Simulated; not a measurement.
# How Mg3Sb2 (P-3m1) expands on warming

Aim: the lattice, expansion, heat capacity and bulk modulus of Mg3Sb2 as it warms.

Method: DFT LDA, scalar-relativistic, plane waves, PAW; PAW set soft_1.

The database entry behind the starting cell differs from later determinations by our own check (about 0.5 % long), so it need not match the best structure at ambient conditions.

## 1. Set-up

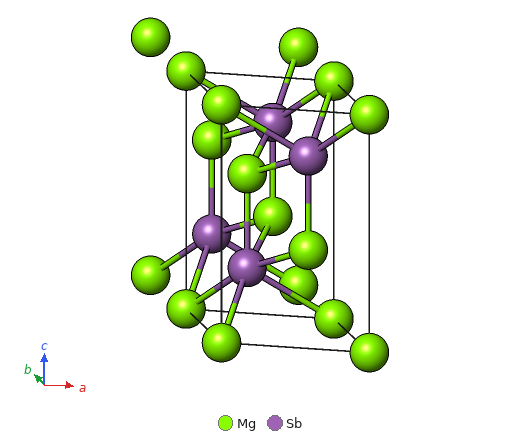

The starting structure, seen slightly off an axis (magnesium green, antimony purple). 1×2×1 cells are drawn. Bonds to atoms that aren't drawn are left out. Some periodic images of atoms are drawn too.

Coordinates:

```cif
data_structure
_symmetry_space_group_name_H-M 'P-3m1'
_symmetry_Int_Tables_number 164
_cell_length_a 4.5820
_cell_length_b 4.5820
_cell_length_c 7.2440
_cell_angle_alpha 90.000
_cell_angle_beta 90.000
_cell_angle_gamma 120.000
_cell_volume 131.71
loop_
_atom_site_label
_atom_site_type_symbol
_atom_site_symmetry_multiplicity
_atom_site_Wyckoff_symbol
_atom_site_fract_x
_atom_site_fract_y
_atom_site_fract_z
_atom_site_occupancy
Mg1 Mg 2 d 0.33333 0.66667 0.63000 1
Mg2 Mg 1 a 0.00000 0.00000 0.00000 1
Sb1 Sb 2 d 0.33333 0.66667 0.23500 1
```

## 2. Probe on a coarse mesh

Before spending time, one coarse run tells the gap and the pressure of the starting cell.

The input, input.yaml:

```yaml
crystal:
  lattice:
    - [4.582, 0.0, 0.0]
    - [-2.291, 3.9681284001, 0.0]
    - [0.0, 0.0, 7.244]
  atoms:
    - { symbol: Mg, position: [0.3333333333, 0.6666666667, 0.63] }
    - { symbol: Mg, position: [0.6666666667, 0.3333333333, 0.37] }
    - { symbol: Mg, position: [0.0, 0.0, 0.0] }
    - { symbol: Sb, position: [0.3333333333, 0.6666666667, 0.235] }
    - { symbol: Sb, position: [0.6666666667, 0.3333333333, 0.765] }
kpoints:
  mp_grid: { grid: [6, 6, 4] }
hamiltonian:
  xc: lda
  pseudopotentials: { kind: paw, paw: { folder: soft_1 }, xc_functional: pbe }
scf:
  occupations: { method: gaussian, width: 0.1 }
  lower_state_search: "off"
output:
  forces: true
  stress: true
  eigenvalues: true
```

Started as:

```
dft run input.yaml --threads 8 --pin off --max-ram 16384MiB --backend cpu --events-out ev --progress --plain --runs-dir out
```

Numbers of over 12 decimals in the logs are rounded to 6 here.

The program printed:

```text
Engine: dft, aarch64-unknown-linux-gnu
Pseudopotentials: kind: paw
Pseudopotential: Mg, paw, valence charge 10, recommended cutoff 420 eV (normal), soft_1/Mg.paw
Pseudopotential: Sb, paw, valence charge 15, recommended cutoff 420 eV (normal), soft_1/Sb.paw
Functional definition: SPW92
  exchange = slater_x
  correlation = pw_c
Crystal: 5 atoms, lattice volume = 131.710 Å³
Basis set: ecut = 420 eV, 2599 PW (Γ)
Bands: 36, of which v1, the nominal top of the filled ones, is band 30 counted from 1 (29 counted from 0)
Symmetry: 12 space group operations
Space group: P-3m1 (ITA 164), of the structure as read, at distance tolerance 5.1e-5 Å
k-points: 24 of 144
Non-local potential: Mg, projectors of the file, l = 0: 3, l = 1: 2, l = 2: 1
Non-local potential: Sb, projectors of the file, l = 0: 2, l = 1: 2, l = 2: 2, l = 3: 1
PAW form: soft (Blöchl's): semilocal exchange-correlation on the pseudo side does not see the compensation charge
PAW frozen core: Mg, regenerated for the run's functional, and the local potential with it (the file was generated under x = pbe(κ = 0.804, μ = 0.219515), c = pbe(β = 0.066725))
PAW frozen core: Sb, regenerated for the run's functional, and the local potential with it (the file was generated under x = pbe(κ = 0.804, μ = 0.219515), c = pbe(β = 0.066725))
PAW one-centre angular grid: Mg, 110 points (default); XC on 64 Gauss nodes
PAW one-centre angular grid: Sb, 590 points (default); XC on 64 Gauss nodes
Initial density: superposition of atomic densities (chi_scale 0.1, normalization cell, long waves kept (reshape's long-wave potential 0.05 eV rms))
Initial wavefunctions: pseudopotential atomic-orbital guess
Functional: x = slater, c = lda
SCF iter   1: F=—  HF=-18378.777468 eV  |F-HF|=—  |Δ(HF+E_count)|=         —  Δρ=2.73e-2  dr2=1.31e0  ethr=3.10e-3  ⟨swp⟩=7.9  Hψ=4117  notcnv=0
preconditioner: auto → Resta (q_TF=auto, 2.393 Å⁻¹)  ε∞=4.2  [insulator: Δε(μ)=0.321 eV  Ē_g=7.200 eV  σ=0.100 eV  W_gap=0.98  n_scr=34 (ndim 8)  ℏωp=12.9 eV  f_vac=0.003  D(μ)=0.02/eV (n_scr^D=0)  ε∞_Penn≈4.2]
SCF iter   2: F=—  HF=-18378.528021 eV  |F-HF|=—  |Δ(HF+E_count)|=   2.49e-1  Δρ=1.39e-2  dr2=2.51e-1  ethr=2.18e-3  ⟨swp⟩=4.0  Hψ=1635  notcnv=0  defer=34
SCF iter   3: F=—  HF=-18378.519397 eV  |F-HF|=—  |Δ(HF+E_count)|=   8.62e-3  Δρ=4.15e-3  dr2=2.63e-2  ethr=4.19e-4  ⟨swp⟩=2.3  Hψ=1120  notcnv=0  defer=34
SCF iter   4: F=—  HF=-18378.518847 eV  |F-HF|=—  |Δ(HF+E_count)|=   5.50e-4  Δρ=5.76e-4  dr2=6.26e-4  ethr=4.39e-5  ⟨swp⟩=2.0  Hψ=982  notcnv=0  defer=34
SCF iter   5: F=—  HF=-18378.519005 eV  |F-HF|=—  |Δ(HF+E_count)|=   1.58e-4  Δρ=1.39e-4  dr2=4.65e-5  ethr=1.04e-6  ⟨swp⟩=2.0  Hψ=1201  notcnv=0  defer=10
automatic band count: iteration 5 solves 35 bands in place of 36: the levels show a gap, and the empty bands left out lie too high to hold charge; the band table lists the bands solved (type scf.n_extra_bands for more)
SCF iter   6: F=—  HF=-18378.519010 eV  |F-HF|=—  |Δ(HF+E_count)|=   5.15e-6  Δρ=4.36e-5  dr2=3.93e-6  ethr=7.75e-8  ⟨swp⟩=2.0  Hψ=1491  notcnv=0  defer=10
SCF iter   7: F=—  HF=-18378.519011 eV  |F-HF|=—  |Δ(HF+E_count)|=   3.19e-7  Δρ=1.10e-5  dr2=1.96e-7  ethr=6.54e-9  ⟨swp⟩=2.0  Hψ=1550  notcnv=0  defer=10
SCF iter   8: F=-18378.519011 eV  HF=-18378.519011 eV  |F-HF|=5.19e-9  |Δ(HF+E_count)|=   4.41e-8  Δρ=2.34e-6  dr2=7.84e-9  ethr=1.67e-10  ⟨swp⟩=8.8  Hψ=3635  notcnv=0
SCF 1 converged in 8 iterations: F = -18378.519011 eV  dr2 = 7.84e-9
  greatest PAW one-centre occupation: 1.000 electrons in one spin orbital (limit 2), on the Mg atom at site 1 (counted from 0), in its partial waves of l = 0
SCF converged after 8 iterations
Free energy (F): -18378.519011 eV
Harris-Foulkes:  -18378.519011 eV  (|F-HF|=5.19e-9)
Internal energy: -18378.518813 eV  (E = F + TS)
E sigma→0 (E₀):  -18378.518912 eV
Entropy (-TS):   -0.000198 eV (-0.040 meV/atom)
Fermi energy:    7.125473 eV
--- Per-component energies (eV) ---
  E_band       = -1438.019712
  E_kinetic    = 542.088919
  E_local      = -8606.942216  (includes V_loc(G=0)·N_el)
  E_nonlocal   = 1378.779084
  E_hartree    = 3199.315291
  E_xc         = -275.146491
  E_vxc        = -284.133783  (∫ρ·V_xc dr)
  E_paw        = -9637.752065  (= ΣΔE_a)
  E_vpaw       = -866.435619  (= ΣTr[D̂ρ^β])
  E_aug_tail   = -0.000170  (compensation charges beyond the density's cutoff)
  E_ewald      = -4980.430225
  E_core_change = 1.569060  (= ΣΔE_core)
  E_smearing   = -0.000198  (= −TS)
  E_closure    = -0.000000  (closes the sum)
  Σ components = -18378.519011   (vs F -18378.519011, Δ=0.00e0)
--- Forces (eV/Å), atoms counted from 1 ---
  atom   1  Mg    -0.00000000    -0.00000000     0.14963212
  atom   2  Mg    -0.00000000     0.00000000    -0.14963212
  atom   3  Mg     0.00000000    -0.00000000     0.00000000
  atom   4  Sb    -0.00000000     0.00000000    -0.34447696
  atom   5  Sb     0.00000000    -0.00000000     0.34447696
  max |Σ_I F_I| component: 3.70e-17 eV/Å
--- Stress (GPa, compression-positive) ---
       -2.207700      -0.000000      -0.000000
        0.000000      -2.207700       0.000000
       -0.000000       0.000000      -1.475024
  P = ⅓ Tr σ = -1.9635 GPa (-19.635 kbar)
--- Band table (eV; the first three rows and the last of 24) ---
  k-point 0: bands = [... 26 lower, 5.9910, 6.6959, 6.6959, 7.0051, 8.0191, 8.2749, 10.1681, 10.1681, ... 1 higher]
  k-point 1: bands = [... 26 lower, 6.0809, 6.0809, 6.5964, 6.5964, 8.4297, 8.8658, 9.9621, 9.9621, ... 1 higher]
  k-point 2: bands = [... 26 lower, 6.2486, 6.2486, 6.4172, 6.4172, 8.8270, 8.8658, 9.8578, 9.8578, ... 1 higher]
  k-point 23: bands = [... 26 lower, 3.2112, 3.7330, 6.0738, 6.0738, 8.9335, 8.9335, 9.4337, 9.6667, ... 1 higher]
```

Wall time 3.3 s (8 threads of Arm Neoverse V1, shared host); peak memory 0.51 GiB; 11 s of CPU time.

This step gave:

| Property | Result |
| --- | --- |
| pressure | -1.963 GPa |
| volume per atom | 26.34 Å³/atom |
| gap on the k-mesh | 0.2634 eV |

Force by atom:

```csv
atom,x (eV/Å),y (eV/Å),z (eV/Å),size
Mg1,0.000,0.000,0.150,0.150
Mg2,0.000,0.000,-0.150,0.150
Mg3,0.000,0.000,0.000,0.000
Sb4,0.000,0.000,-0.344,0.344
Sb5,0.000,0.000,0.344,0.344
```

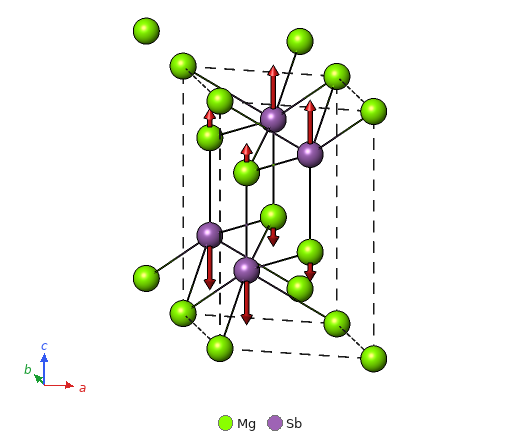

Force as arrows, the longest 0.344 eV/Å. Bonds to atoms that aren't drawn are left out. 1×2×1 cells are drawn. Some periodic images of atoms are drawn too.

The start is under -2.0 GPa at this level and looks like an insulator or semiconductor on this mesh.

## 3. Relaxation

Phonons are second derivatives about a minimum, so cell and atoms are relaxed first, inside the symmetry of the start.

input.yaml, as its differences from that of step 2:

```diff
@@ -12,3 +12,3 @@
 kpoints:
-  mp_grid: { grid: [6, 6, 4] }
+  mp_grid: { grid: [9, 9, 6] }
 hamiltonian:
@@ -17,3 +17,3 @@
 scf:
-  occupations: { method: gaussian, width: 0.1 }
+  occupations: { method: gaussian, width: 0.01 }
   lower_state_search: "off"
@@ -23 +23,6 @@
   eigenvalues: true
+relax:
+  adjacent_minimum: "off"
+  f_tol: 0.005
+  max_steps: 80
+  cell: { stress_tol: 0.05 }
```

The program printed:

```text
[...]
Crystal: 5 atoms, lattice volume = 131.710 Å³
Basis set: ecut = 420 eV, 2599 PW (Γ)
Bands: 36, of which v1, the nominal top of the filled ones, is band 30 counted from 1 (29 counted from 0)
Symmetry: 12 space group operations
[...]
k-points: 62 of 486
[...]
SCF iter   1: F=—  HF=-18378.790158 eV  |F-HF|=—  |Δ(HF+E_count)|=         —  Δρ=2.72e-2  dr2=1.30e0  ethr=3.10e-3  ⟨swp⟩=8.2  Hψ=10746  notcnv=0
[...]
SCF iter   8: F=-18378.532102 eV  HF=-18378.532102 eV  |F-HF|=2.45e-9  |Δ(HF+E_count)|=   4.12e-8  Δρ=1.88e-6  dr2=5.21e-9  ethr=1.67e-10  ⟨swp⟩=11.5  Hψ=10322  notcnv=0
SCF 1 converged in 8 iterations: F = -18378.532102 eV  dr2 = 5.21e-9
[...]
relax step   1: F+E_penalty+E_count = -18378.53210217 eV  Δ(F+E_penalty+E_count) = +0.000e0 eV  max|allowed force component| = 3.464e-1 eV/Å  Δτ_max = 0.0000 Å  P = -1.961 GPa  Ω = 131.710 Å³  (8 SCF iters, dr2 threshold 1.00e-7 eV, accepted)
Crystal: 5 atoms, lattice volume = 123.519 Å³
Basis set: ecut = 420 eV, 2429 PW (Γ)
[...]
iter 1 solved again at ethr=3.18e-5 eV; its pass at ethr=3.10e-3 eV (dr2=1.91e-2 eV) is discarded
[...]
SCF iter   6: F=-18378.594645 eV  HF=-18378.594645 eV  |F-HF|=5.56e-8  |Δ(HF+E_count)|=   1.57e-7  Δρ=6.79e-6  dr2=5.68e-8  ethr=8.33e-10  ⟨swp⟩=7.1  Hψ=10474  notcnv=0
SCF 2 converged in 6 iterations: F = -18378.594645 eV  dr2 = 5.68e-8
[...]
relax step   2: F+E_penalty+E_count = -18378.59464458 eV  Δ(F+E_penalty+E_count) = -6.254e-2 eV  max|allowed force component| = 2.657e-1 eV/Å  Δτ_max = 0.1202 Å  P = +0.262 GPa  Ω = 123.519 Å³  energy of the carried Pulay correction = +5.966e-4 eV  (6 SCF iters, dr2 threshold 5.00e-7 eV, accepted)
Crystal: 5 atoms, lattice volume = 124.937 Å³
[...]
SCF iter   6: F=-18378.607171 eV  HF=-18378.607171 eV  |F-HF|=2.17e-8  |Δ(HF+E_count)|=   3.76e-7  Δρ=5.16e-6  dr2=5.29e-8  ethr=8.33e-10  ⟨swp⟩=6.2  Hψ=9344  notcnv=0
SCF 3 converged in 6 iterations: F = -18378.607171 eV  dr2 = 5.29e-8
relax step   3: F+E_penalty+E_count = -18378.60717120 eV  Δ(F+E_penalty+E_count) = -1.253e-2 eV  max|allowed force component| = 1.554e-2 eV/Å  Δτ_max = 0.0460 Å  P = -0.078 GPa  Ω = 124.937 Å³  energy of the carried Pulay correction = +4.906e-4 eV  (6 SCF iters, dr2 threshold 5.00e-7 eV, accepted)
[...]
relax step   4: F+E_penalty+E_count = -18378.60732601 eV  Δ(F+E_penalty+E_count) = -1.548e-4 eV  max|allowed force component| = 3.686e-3 eV/Å  Δτ_max = 0.0034 Å  P = -0.016 GPa  Ω = 124.756 Å³  energy of the carried Pulay correction = +5.041e-4 eV  (4 SCF iters, dr2 threshold 3.25e-8 eV, accepted)
[...]
SCF iter   5: F=-18378.606842 eV  HF=-18378.606842 eV  |F-HF|=0.00e0  |Δ(HF+E_count)|=  3.64e-11  Δρ=1.29e-7  dr2=3.28e-11  ethr=1.00e-12  ⟨swp⟩=5.0  Hψ=8615  notcnv=0
SCF 5 converged in 5 iterations: F = -18378.606842 eV  dr2 = 3.28e-11
relax step   5: F+E_penalty+E_count = -18378.60684222 eV  Δ(F+E_penalty+E_count) = +4.838e-4 eV  max|allowed force component| = 3.696e-3 eV/Å  Δτ_max = 0.0000 Å  P = -0.017 GPa  Ω = 124.756 Å³  stress off target by 1.81e-2 GPa  SCF on the basis re-selected at this cell (its energy is not comparable with the rows above)  (5 SCF iters)
basis re-selected at this cell: Δ(F+E_penalty+E_count) = +4.838e-4 eV, ΔP = -0.001 GPa vs the last step (what re-selecting the basis moved, of the pressure what is left beyond the Pulay correction that the steps carried, after the strain that the cell walked since its last selection, with what the two solves' SCF thresholds leave and, on support functions, any second-order correction that the steps lacked; it is no measure of the basis error at this ecutwfc). The dense FFT grid was sized anew with the basis: this SCF ran on 32×32×48 points, the steps before it on 32×32×50, so part of this shift can come from that change (see relax.cell in the input reference). [rest of the remark cut]
SCF converged after 5 iterations
Free energy (F): -18378.606842 eV
[...]
Internal energy: -18378.606842 eV  (E = F + TS)
E sigma→0 (E₀):  -18378.606842 eV
Fermi energy:    7.786607 eV
[...]
--- Forces (eV/Å), atoms counted from 1 ---
  atom   1  Mg     0.00000000     0.00000000     0.00369586
  atom   2  Mg     0.00000000    -0.00000000    -0.00369586
  atom   3  Mg     0.00000000     0.00000000     0.00000000
  atom   4  Sb     0.00000000    -0.00000000     0.00193604
  atom   5  Sb    -0.00000000     0.00000000    -0.00193604
  max |Σ_I F_I| component: 1.85e-17 eV/Å
--- Stress (GPa, compression-positive) ---
       -0.018097      -0.000000      -0.000000
        0.000000      -0.018097      -0.000000
       -0.000000      -0.000000      -0.013476
  P = ⅓ Tr σ = -0.0166 GPa (-0.166 kbar)
--- Band table (eV; the first three rows and the last of 62) ---
  k-point 0: bands = [... 26 lower, 6.5722, 7.3071, 7.3071, 7.7292, 8.9256, 8.9670, 10.8111, 10.8111, ... 2 higher]
  k-point 1: bands = [... 26 lower, 6.6177, 6.9335, 7.2565, 7.2565, 9.0408, 9.4806, 10.6707, 10.6707, ... 2 higher]
  k-point 2: bands = [... 26 lower, 6.7455, 6.7455, 7.1171, 7.1171, 9.2607, 9.8043, 10.5044, 10.5044, ... 2 higher]
  k-point 61: bands = [... 26 lower, 3.5365, 4.2451, 6.6946, 6.6946, 9.5035, 9.5035, 10.2250, 10.3556, ... 2 higher]
--- Relaxed structure (4 steps of the walk, 4 accepted, 1 SCFs on fresh bases) ---
  F+E_penalty+E_count = -18378.60684222 eV   max|allowed force component| = 3.696e-3 eV/Å   (the final SCF, on the basis selected at the relaxed cell)
  cell:  # Å, volume = 124.7563 Å³
    - [4.499230, 0, -2.0964332704172088e-17]
    - [-2.249615, 3.896448, 1.0482166352086041e-17]
    - [-3.314396030331596e-17, 0, 7.116319]
  atoms:
    - { symbol: Mg, position: [0.333333, 0.666667, 0.632146] }
    - { symbol: Mg, position: [0.666667, 0.333333, 0.367854] }
    - { symbol: Mg, position: [0, 0, 0.0] }
    - { symbol: Sb, position: [0.333333, 0.666667, 0.224540] }
    - { symbol: Sb, position: [0.666667, 0.333333, 0.775460] }
```

Elapsed: 12 s, on 8 threads; peak memory 0.64 GiB; 88 s of CPU time.

Relaxation path:

```csv
step,energy less that of the first step (eV),largest force component (eV/Å),pressure (GPa),volume (Å³)
1,0.0000,0.3464,-1.96,131.71
2,-0.0625,0.2657,0.26,123.52
3,-0.0751,0.0155,-0.08,124.94
4,-0.0752,0.0037,-0.02,124.76
5*,-0.0747,0.0037,-0.02,124.76
```

Relaxation steps marked * repeat the geometry before them on a plane-wave basis chosen anew for their cell, so energy and pressure can jump there.

Forces are held to the 12 operations that the run works with; a distortion that breaks them can't arise in this run.

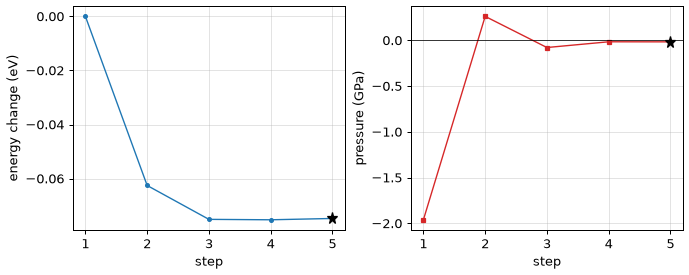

Energy and pressure along the relaxation. Stars mark steps on a basis chosen anew.

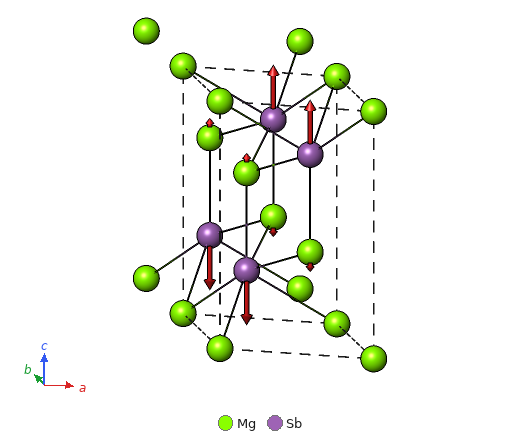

Displacements in the relaxation, exaggerated, measured against the changing cell; the longest in the cell stands for 0.07 Å. Bonds to atoms that aren't drawn are left out. 1×2×1 cells are drawn. Some periodic images of atoms are drawn too.

```csv
"conventional cell, symmetrised",before,after,change
a (Å),4.582,4.499,-1.8 %
b (Å),4.582,4.499,-1.8 %
c (Å),7.244,7.116,-1.8 %
volume (Å³/atom),26.34,24.95,-5.3 %
```

The atoms that moved most (Å, as changes of fractional coordinates times the final cell):

```csv
atom,dx,dy,dz,length
Sb5,0.000,0.000,0.074,0.074
Sb4,0.000,0.000,-0.074,0.074
Mg1,0.000,0.000,0.015,0.015
Mg2,0.000,0.000,-0.015,0.015
```

The relaxed structure:

```xyz
5
Lattice="4.4992 0.0000 0.0000 -2.2496 3.8964 0.0000 0.0000 0.0000 7.1163" Properties=species:S:1:pos:R:3 pbc="T T T"
Mg    0.0000    2.5976    4.4986
Mg    2.2496    1.2988    2.6178
Mg    0.0000    0.0000    0.0000
Sb    0.0000    2.5976    1.5979
Sb    2.2496    1.2988    5.5184
```

This step gave:

* pressure: -0.01656 GPa
* gap on the k-mesh: 0.1164 eV
* volume per atom: 24.95 Å³/atom

The relaxation ends with a largest force component of 0.0037 eV/Å and a pressure of -0.02 GPa.

## 4. Tight relaxation

The relaxation is repeated with tighter thresholds on force and stress, since phonons are sensitive to what is left; a change of mesh or smearing in the input moves the cell too.

input.yaml, the sections that differ from step 3:

```yaml
crystal:
  lattice:
    - [4.4992300268, 0.0, 0.0]
    - [-2.2496150134, 3.8964475007, 0.0]
    - [0.0, 0.0, 7.1163185141]
  atoms:
    - { symbol: Mg, position: [0.3333333333, 0.6666666667, 0.6321458428] }
    - { symbol: Mg, position: [0.6666666667, 0.3333333333, 0.3678541572] }
    - { symbol: Mg, position: [0.0, 0.0, 0.0] }
    - { symbol: Sb, position: [0.3333333333, 0.6666666667, 0.2245401751] }
    - { symbol: Sb, position: [0.6666666667, 0.3333333333, 0.7754598249] }
kpoints:
  mp_grid: { grid: [10, 10, 6] }
relax:
  adjacent_minimum: "off"
  f_tol: 0.001
  max_steps: 60
  cell: { stress_tol: 0.01 }
# hamiltonian, scf, output: as in step 3
```

The program printed:

```text
[...]
Crystal: 5 atoms, lattice volume = 124.756 Å³
Basis set: ecut = 420 eV, 2429 PW (Γ)
Bands: 36, of which v1, the nominal top of the filled ones, is band 30 counted from 1 (29 counted from 0)
Symmetry: 12 space group operations
[...]
k-points: 72 of 600
[...]
cell:  # Å, volume = 124.7125 Å³
    - [4.498618, 0.0, 0.0]
    - [-2.249309, 3.895917, 0]
    - [0.0, 0, 7.115757]
  atoms:
    - { symbol: Mg, position: [0.333333, 0.666667, 0.632270] }
    - { symbol: Mg, position: [0.666667, 0.333333, 0.367730] }
    - { symbol: Mg, position: [0, 0, 0] }
    - { symbol: Sb, position: [0.333333, 0.666667, 0.224603] }
    - { symbol: Sb, position: [0.666667, 0.333333, 0.775397] }
[key lines of the parts left out:]
SCF converged after 8 iterations
Free energy (F): -18378.607443 eV
Fermi energy:    7.790462 eV
P = ⅓ Tr σ = 0.0047 GPa (0.047 kbar)
```

Wall time 8.7 s (8 threads); peak memory 0.64 GiB.

Little changed from the start: no atom moved by 0.005 Å and no cell edge by 0.1 %.

Numbers from this step:

```yaml
pressure: 0.004708 GPa
gap_on_the_k_mesh: 0.1153 eV
volume_per_atom: 24.94 Å³/atom
```

The residual pressure is 0.0047 GPa, small enough for phonons.

(Continued in part 2 of 2.)

[Logs are printed without paths, hosts, clocks, repeated set-up lines and the standing remarks that a program may print on its own settings, such as how far it seeks lower states.]

[Hosts, paths, dates, database ids (printed as entryN), source tags and the programs' standing remarks are cut or masked in the printed files.]

[A step with changed settings may run another functional than the one named; its input shows which.]
